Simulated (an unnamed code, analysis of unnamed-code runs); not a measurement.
# Preparing SrClF (P4/nmm) as a host crystal

Aim: the runs on the perfect crystal SrClF (P4/nmm) that a defect calculation needs first.

Calculated with the unnamed code; plane-wave PAW DFT, LDA; single point of the host's primitive cell on a dense mesh, in the first sound run; inputs show where later runs differ.

## Step 1: The structure

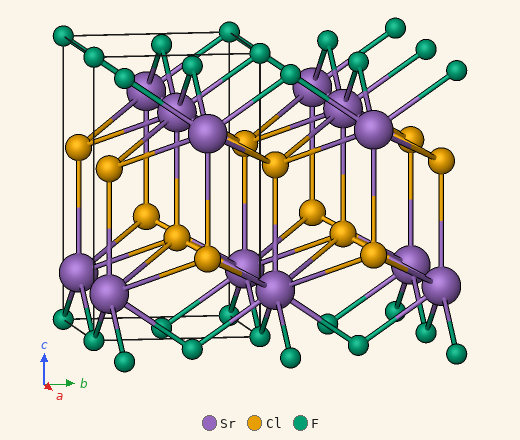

The starting structure, seen slightly off an axis (strontium purple, chlorine orange, fluorine teal). 2×2×1 cells are drawn. Some periodic images of atoms are drawn too.

## Step 2: Primitive cell on a dense mesh

A dense mesh gives the host's converged energy, against which the supercell's sampling is tested.

dense/input.yaml reads:

```yaml
crystal:
  lattice:
    - [4.0181288922, 0.0, 0.0]
    - [0.0, 4.0181288922, 0.0]
    - [0.0, 0.0, 6.7982137838]
  atoms:
    - { symbol: Sr, position: [0.0, 0.5, 0.7980587534] }
    - { symbol: Sr, position: [0.5, 0.0, 0.2019412466] }
    - { symbol: Cl, position: [0.5, 0.0, 0.643895258] }
    - { symbol: Cl, position: [0.0, 0.5, 0.356104742] }
    - { symbol: F, position: [0.5, 0.5, 0.0] }
    - { symbol: F, position: [0.0, 0.0, 0.0] }
basis:
  ecutwfc: 420
  xc_grid: 2
hamiltonian:
  xc: lda
kpoints:
  mp_grid: { grid: [7, 7, 4] }
scf:
  occupations: { method: fermi_dirac, width: 0.01 }
  max_iter: 80
```

Started as:

```sh
dft run input.yaml --threads 4 --pin off --max-ram 15073MiB --backend cpu --events-out ev --progress --plain --runs-dir out
```

Numbers of over 12 decimals in the logs are rounded to 6 here.

Log:

```text
Engine: dft, aarch64-unknown-linux-gnu
Pseudopotentials: kind: paw
Pseudopotential: Sr, paw, valence charge 10, recommended cutoff 420 eV (normal), Sr.paw
Pseudopotential: Cl, paw, valence charge 7, recommended cutoff 420 eV (normal), Cl.paw
Pseudopotential: F, paw, valence charge 7, recommended cutoff 420 eV (normal), F.paw
Functional definition: SPW92
  exchange = slater_x
  correlation = pw_c
Crystal: 6 atoms, lattice volume = 109.760 Å³
Basis set: ecut = 420 eV, 2143 PW (Γ), exchange–correlation on 54×54×96 points (8 copies of the dense FFT grid, shifted against one another)
Bands: 30, of which v1, the nominal top of the filled ones, is band 24 counted from 1 (23 counted from 0)
Symmetry: 16 space group operations
Space group: P4/nmm (ITA 129), of the structure as read, at distance tolerance 4.8e-5 Å
k-points: 30 of 196
Non-local potential: Sr, projectors of the file, l = 0: 3, l = 1: 2, l = 2: 2
Non-local potential: Cl, projectors of the file, l = 0: 2, l = 1: 2, l = 2: 2
Non-local potential: F, projectors of the file, l = 0: 2, l = 1: 2, l = 2: 1
PAW form: soft (Blöchl's): semilocal exchange-correlation on the pseudo side does not see the compensation charge
PAW frozen core: Sr, regenerated for the run's functional, and the local potential with it (the file was generated under x = pbe(κ = 0.804, μ = 0.219515), c = pbe(β = 0.066725))
PAW frozen core: Cl, regenerated for the run's functional, and the local potential with it (the file was generated under x = pbe(κ = 0.804, μ = 0.219515), c = pbe(β = 0.066725))
PAW frozen core: F, regenerated for the run's functional, and the local potential with it (the file was generated under x = pbe(κ = 0.804, μ = 0.219515), c = pbe(β = 0.066725))
PAW one-centre angular grid: Sr, 110 points (default); XC on 64 Gauss nodes
PAW one-centre angular grid: Cl, 110 points (default); XC on 64 Gauss nodes
PAW one-centre angular grid: F, 110 points (default); XC on 64 Gauss nodes
Initial density: superposition of atomic densities (neutral atoms: chi_scale 0, normalization atom), corrected by the library's trained network
Initial wavefunctions: pseudopotential atomic-orbital guess
Functional: x = slater, c = lda
SCF iter   1: F=—  HF=-10578.861037 eV  |F-HF|=—  |Δ(HF+E_count)|=         —  Δρ=1.31e-2  dr2=1.42e-1  ethr=1.77e-3  ⟨swp⟩=9.6  Hψ=5480  notcnv=0
preconditioner: auto → Resta (q_TF=auto, 2.377 Å⁻¹)  ε∞=3.3  [insulator: Δε(μ)=5.391 eV  Ē_g=15.559 eV  σ=0.010 eV  W_gap=1.00  n_scr=20 (ndim 8)  ℏωp=23.5 eV  f_vac=0.000  D(μ)=0.00/eV (n_scr^D=0)  ε∞_Penn≈3.3]
SCF iter   2: F=—  HF=-10578.823208 eV  |F-HF|=—  |Δ(HF+E_count)|=   3.78e-2  Δρ=4.47e-3  dr2=1.21e-2  ethr=2.95e-4  ⟨swp⟩=2.5  Hψ=1962  notcnv=0  defer=40
SCF iter   3: F=—  HF=-10578.820515 eV  |F-HF|=—  |Δ(HF+E_count)|=   2.69e-3  Δρ=1.99e-3  dr2=3.09e-3  ethr=2.52e-5  ⟨swp⟩=3.0  Hψ=1443  notcnv=0  defer=13
automatic band count: iteration 3 solves 29 bands in place of 30: the levels show a gap, and the empty bands left out lie too high to hold charge; the band table lists the bands solved (type scf.n_extra_bands for more)
SCF iter   4: F=—  HF=-10578.819807 eV  |F-HF|=—  |Δ(HF+E_count)|=   7.08e-4  Δρ=3.50e-4  dr2=7.36e-5  ethr=6.43e-6  ⟨swp⟩=3.0  Hψ=1457  notcnv=0  defer=13
SCF iter   5: F=—  HF=-10578.819814 eV  |F-HF|=—  |Δ(HF+E_count)|=   6.14e-6  Δρ=5.51e-5  dr2=2.02e-6  ethr=1.53e-7  ⟨swp⟩=2.9  Hψ=1675  notcnv=0  defer=13
SCF iter   6: F=—  HF=-10578.819815 eV  |F-HF|=—  |Δ(HF+E_count)|=   1.02e-6  Δρ=1.54e-5  dr2=2.28e-7  ethr=4.21e-9  ⟨swp⟩=2.0  Hψ=1524  notcnv=0  defer=13
SCF iter   7: F=-10578.819815 eV  HF=-10578.819815 eV  |F-HF|=1.24e-10  |Δ(HF+E_count)|=   6.04e-8  Δρ=2.33e-6  dr2=5.50e-9  ethr=2.29e-10  ⟨swp⟩=3.0  Hψ=2042  notcnv=0
SCF 1 converged in 7 iterations: F = -10578.819815 eV  dr2 = 5.50e-9
  greatest PAW one-centre occupation: 0.987 electrons in one spin orbital (limit 2), on the Sr atom at site 1 (counted from 0), in its partial waves of l = 0
SCF converged after 7 iterations
Free energy (F): -10578.819815 eV
Harris-Foulkes:  -10578.819815 eV  (|F-HF|=1.24e-10)
Internal energy: -10578.819815 eV  (E = F + TS)
E sigma→0 (E₀):  -10578.819815 eV
Fermi energy:    7.907204 eV
--- Per-component energies (eV) ---
  E_band       = -217.681684
  E_kinetic    = 1230.202537
  E_local      = -2982.673659  (includes V_loc(G=0)·N_el)
  E_nonlocal   = 624.554828
  E_hartree    = 951.078765
  E_xc         = -715.343043
  E_vxc        = -774.167653  (∫ρ·V_xc dr)
  E_paw        = -6820.108711  (= ΣΔE_a)
  E_vpaw       = -217.758176  (= ΣTr[D̂ρ^β])
  E_aug_tail   = 0.004270  (compensation charges beyond the density's cutoff)
  E_ewald      = -2867.730559
  E_core_change = 1.195758  (= ΣΔE_core)
  E_smearing   = -0.000000  (= −TS)
  E_closure    = -0.000000  (closes the sum)
  Σ components = -10578.819815   (vs F -10578.819815, Δ=0.00e0)
```

Wall time 1.5 s (4 threads of Arm Neoverse V1, shared host); peak memory 0.4 GiB; 5.5 s of CPU time.

In the SCF lines HF is the Harris–Foulkes energy and dr2 the Hartree energy of the density residual, in eV; the loop may stop once dr2 is under the threshold and the program's other checks hold. Hψ counts applications of the Hamiltonian.

## Step 3: Self-consistent run

This step: plane-wave PAW DFT, LDA; single point of the defect-free supercell, a test of its k-points (unnamed code).

System of this step: SrClF (P4/nmm). The cell holds 108 atoms: 36 Sr, 36 Cl and 36 F. Cell: a = 12.054 Å, b = 12.054 Å, c = 13.596 Å, α = 90.0°, β = 90.0°, γ = 90.0°.

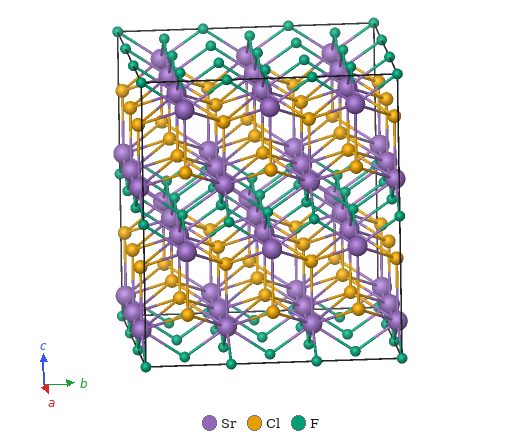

The cell of this step (strontium purple, chlorine orange, fluorine teal). Some periodic images of atoms are drawn too.

pristine.sampling/input.yaml reads:

```yaml
crystal:
  lattice:
    - [12.0543866765, 0.0, 0.0]
    - [0.0, 12.0543866765, 0.0]
    - [0.0, 0.0, 13.5964275676]
  atoms:
    - { symbol: Sr, position: [0.0, 0.1666666667, 0.3990293767] }
    - { symbol: Sr, position: [0.1666666667, 0.0, 0.1009706233] }
    - { symbol: Cl, position: [0.1666666667, 0.0, 0.321947629] }
    - { symbol: Cl, position: [0.0, 0.1666666667, 0.178052371] }
    - { symbol: F, position: [0.1666666667, 0.1666666667, 0.0] }
    - { symbol: F, position: [0.0, 0.0, 0.0] }
    - { symbol: Sr, position: [0.0, 0.1666666667, 0.8990293767] }
    - { symbol: Sr, position: [0.1666666667, 0.0, 0.6009706233] }
    - { symbol: Cl, position: [0.1666666667, 0.0, 0.821947629] }
    - { symbol: Cl, position: [0.0, 0.1666666667, 0.678052371] }
    - { symbol: F, position: [0.1666666667, 0.1666666667, 0.5] }
    - { symbol: F, position: [0.0, 0.0, 0.5] }
    - { symbol: Sr, position: [0.0, 0.5, 0.3990293767] }
    - { symbol: Sr, position: [0.1666666667, 0.3333333333, 0.1009706233] }
    - { symbol: Cl, position: [0.1666666667, 0.3333333333, 0.321947629] }
    - { symbol: Cl, position: [0.0, 0.5, 0.178052371] }
    - { symbol: F, position: [0.1666666667, 0.5, 0.0] }
    - { symbol: F, position: [0.0, 0.3333333333, 0.0] }
    - { symbol: Sr, position: [0.0, 0.5, 0.8990293767] }
    - { symbol: Sr, position: [0.1666666667, 0.3333333333, 0.6009706233] }
    - { symbol: Cl, position: [0.1666666667, 0.3333333333, 0.821947629] }
    - { symbol: Cl, position: [0.0, 0.5, 0.678052371] }
    - { symbol: F, position: [0.1666666667, 0.5, 0.5] }
    - { symbol: F, position: [0.0, 0.3333333333, 0.5] }
    - { symbol: Sr, position: [0.0, 0.8333333333, 0.3990293767] }
    - { symbol: Sr, position: [0.1666666667, 0.6666666667, 0.1009706233] }
    - { symbol: Cl, position: [0.1666666667, 0.6666666667, 0.321947629] }
    - { symbol: Cl, position: [0.0, 0.8333333333, 0.178052371] }
    - { symbol: F, position: [0.1666666667, 0.8333333333, 0.0] }
    - { symbol: F, position: [0.0, 0.6666666667, 0.0] }
[... 72 atom lines left out ...]
    - { symbol: Sr, position: [0.6666666667, 0.8333333333, 0.8990293767] }
    - { symbol: Sr, position: [0.8333333333, 0.6666666667, 0.6009706233] }
    - { symbol: Cl, position: [0.8333333333, 0.6666666667, 0.821947629] }
    - { symbol: Cl, position: [0.6666666667, 0.8333333333, 0.678052371] }
    - { symbol: F, position: [0.8333333333, 0.8333333333, 0.5] }
    - { symbol: F, position: [0.6666666667, 0.6666666667, 0.5] }
basis:
  ecutwfc: 420
  xc_grid: 2
hamiltonian:
  xc: lda
kpoints:
  mp_grid: { grid: [1, 1, 1] }
scf:
  occupations: { method: fermi_dirac, width: 0.01 }
  max_iter: 80
```

Log:

```text
[...]
Crystal: 108 atoms, lattice volume = 1975.673 Å³
Basis set: ecut = 420 eV, 38661 PW (Γ), exchange–correlation on 162×162×192 points (8 copies of the dense FFT grid, shifted against one another)
Bands: 540, of which v1, the nominal top of the filled ones, is band 432 counted from 1 (431 counted from 0)
Symmetry: 288 space group operations
[...]
k-points: 1
[...]
SCF iter   1: F=—  HF=-190419.394507 eV  |F-HF|=—  |Δ(HF+E_count)|=         —  Δρ=1.35e-2  dr2=2.71e0  ethr=1.77e-3  ⟨swp⟩=8.0  Hψ=2861  notcnv=0  defer=45
[...]
SCF iter   7: F=-190418.635545 eV  HF=-190418.635545 eV  |F-HF|=2.63e-8  |Δ(HF+E_count)|=   6.54e-7  Δρ=2.82e-6  dr2=1.35e-7  ethr=1.16e-10  ⟨swp⟩=3.0  Hψ=1368  notcnv=0
SCF 1 converged in 7 iterations: F = -190418.635545 eV  dr2 = 1.35e-7
[...]
SCF converged after 7 iterations
Free energy (F): -190418.635545 eV
[...]
Internal energy: -190418.635545 eV  (E = F + TS)
E sigma→0 (E₀):  -190418.635545 eV
Fermi energy:    7.908869 eV
[...]
```

Elapsed: 23 s, on 4 threads; peak memory 2.6 GiB; 89 s of CPU time.

This step gave:

```
energy over dense mesh : 0.001121 eV/atom
```

[end of part 1 of 3]

[Logs are printed without paths, hosts, clocks, repeated set-up lines and the standing remarks that a program may print on its own settings, such as how far it seeks lower states.]

[Hosts, paths, dates, database ids (printed as entryN), source tags and the programs' standing remarks are cut or masked in the printed files.]

[Runs of the host that timed out are not shown.]

[For some hosts the program warned that the k-mesh of the response run may be too coarse for force constants and the static dielectric constant; such warnings are not always shown.]
